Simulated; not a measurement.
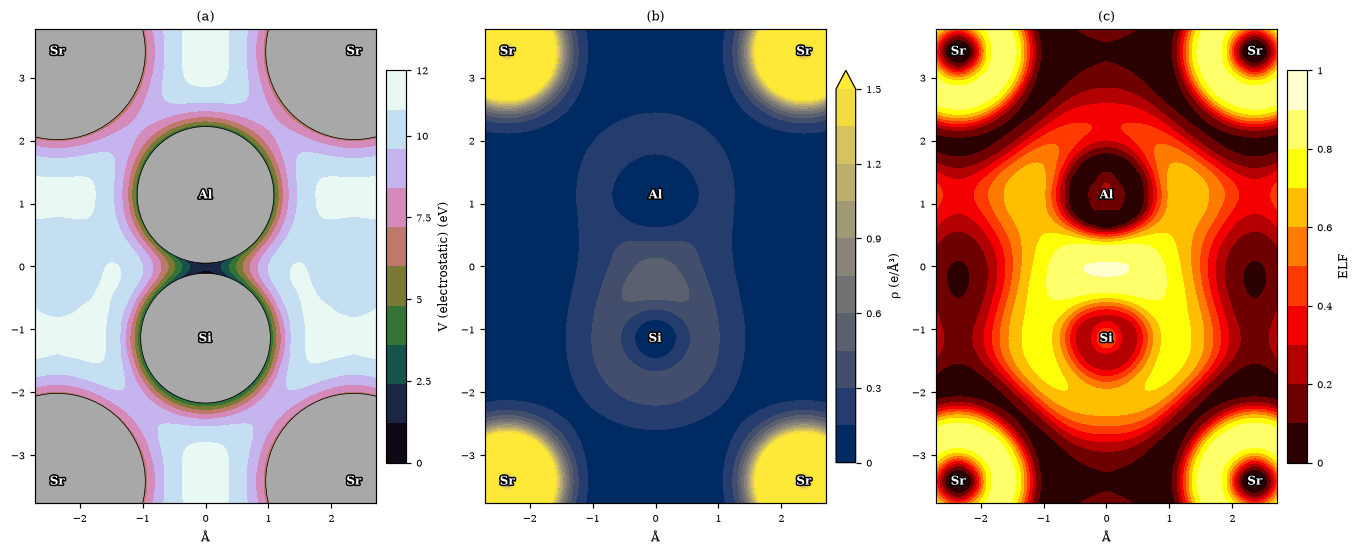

*SrAlSi. (a) electrostatic potential energy of an electron; (b) valence pseudo-density; (c) ELF on the (110) plane of the conventional cell. Grey discs cover the atomic cores in the potential map.*

Space group P-6m2; a structure from a database of computed crystals, not necessarily the ambient phase; computed pressure about 13 GPa in this cell; computed without spin polarisation.

Theory: DFT PBEsol, scalar-relativistic, plane waves, PAW.

In a PAW calculation such maps are meaningful between the atoms, not at the nuclei.

```xyz
3
Lattice="3.9449 0.0000 0.0000 -1.9725 3.4164 0.0000 0.0000 0.0000 4.7132" Properties=species:S:1:pos:R:3 pbc="T T T"
Sr    0.0000    0.0000    0.0000
Al    1.9725    1.1388    2.3566
Si    0.0000    2.2776    2.3566
```

Read the bonding off the picture.

Answer. The section cuts through Sr, Al and Si sites.
Al–Si (2.28 Å): the density is about 0.5 e/Å³ at the midpoint; the ELF peaks at about 0.90 between the atoms.
Sr–Al (3.28 Å): ρ is about 0.11 e/Å³ halfway; the ELF peaks at about 0.50 in the valence shell of Al, 1.1 Å from its nucleus, and drops to about 0.10 between the two atoms (no localised pair shows between them).
Sr–Si (3.28 Å): ρ at the midpoint is about 0.13 e/Å³; the ELF peaks at about 0.70 in the valence shell of Si, 1.0 Å from its nucleus, and drops to about 0.10 between the two atoms.
Between the atoms the lowest density in this plane is 0.05 e/Å³.
The features right at Sr lie inside the PAW spheres, where the map follows smoothed inner orbitals and isn't to be read closely.
Outside the cores the potential energy rises away from the atoms and is highest about 2.3 Å from the nearest atoms; its zero is arbitrary.

Does the calculation make it a metal, or give it a gap?

Answer. It is gapless in this calculation (a metal or semimetal).

Cost: the PBEsol single point behind this (3 atoms in its input) took 19 s of wall time on one thread of Arm Neoverse N1, with a peak memory of 0.38 GiB. Command: `dft run input.yaml --threads 1 --pin off --max-ram 2048MiB --backend cpu --events-out ev --progress --plain --runs-dir out`. The host was shared with other jobs. The program was a development build.
